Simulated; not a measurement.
# Ca interstitial in CaF₂: how the atoms around it move

A Ca interstitial in CaF₂, a crystal with space group Fm3̄m: charge state +2, in a supercell of 82 atoms. The atoms were relaxed with PBEsol.

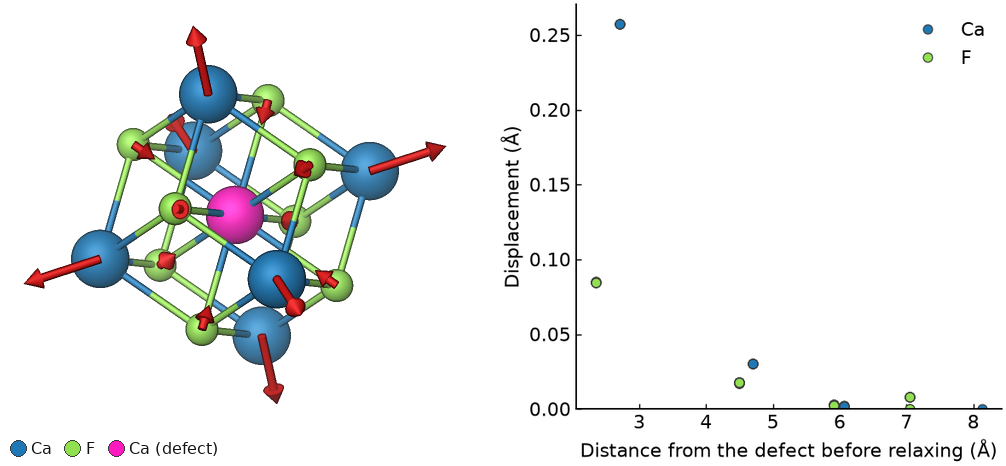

Left: the surroundings of the defect before relaxing, with arrows 6 times as long as the displacements. Right: how far each other atom moves.

The nearest neighbours of the Ca atom are eight F. Their distance from it shrinks from 2.35 to 2.26 Å on average. The largest displacement of another atom is 0.26 Å; beyond 5.7 Å, half the shortest distance between a defect and its periodic image, no atom moves by more than 0.01 Å.

Measured cost: 2.3 min on 4 threads of Arm Neoverse V1, shared host (relaxation of atoms, PBEsol, Ca14F27, 82 atoms, charge +2, k-mesh 1×1×1, cutoff 420 eV).
